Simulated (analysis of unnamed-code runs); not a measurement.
# H_S in SrAl₂S₄: formation energy and charge states

H on an S site (H_S) in SrAl₂S₄ (Cccm), in a supercell of 56 atoms. The energies are PBEsol results of Quantum ESPRESSO. Formation energies are given with chemical potentials of the pure elements. For S that is the S-rich limit. Other conditions shift all charge states alike, by an amount that depends on the compounds of H too. The solid line is the lowest formation energy, dotted lines continue each charge state, and the slope is the charge.

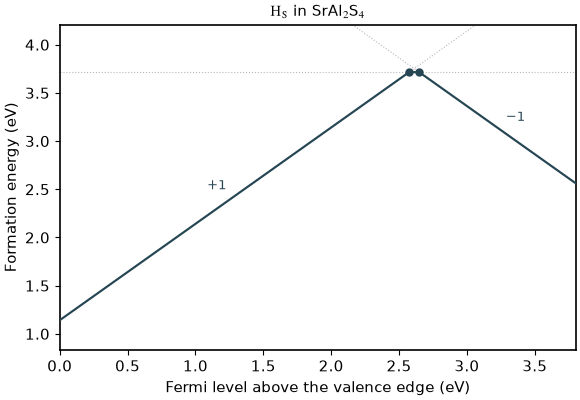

From the valence edge to the conduction edge the lowest charge state goes +1 → 0 → −1. The transition levels are ε(+1/0) = 2.57 eV and ε(0/−1) = 2.65 eV above the valence edge. The range of 0 is narrower than the shift that the finite-size corrections give these levels, so it is uncertain.

Charge states from +1 to −1 were run. The corrections for finite cell size reach 0.33 eV. PBEsol gives a gap of 3.80 eV, probably less than the measured one, and it can misplace deep levels by an eV or more. H is taken from the pure element. If one of its compounds is more stable under these conditions, the defect costs more, by the same amount in every charge state. Whether SrAl₂S₄ takes this structure at room conditions isn't tested here.

Values given without a source come from calculations.

Measured cost of this study's runs, whether or not they are used above (Sr8Al16HS31, 56 atoms), on shared hosts:

| program | run | level | charge | k-mesh | cutoff | hardware | wall time |
| --- | --- | --- | --- | --- | --- | --- | --- |
| unnamed code | relaxation of atoms | PBEsol | -1 | 1×1×1 | 420 eV | 2 threads of Arm Neoverse V2 | 7.3 min |
| unnamed code | relaxation of atoms | PBEsol | +1 | 1×1×1 | 420 eV | 2 threads of Arm Neoverse V2 | 2.2 min |
| unnamed code | relaxation of atoms | PBEsol, spin-polarised | 0 | 1×1×1 | 420 eV | 2 threads of Arm Neoverse V2 | 9.9 min |
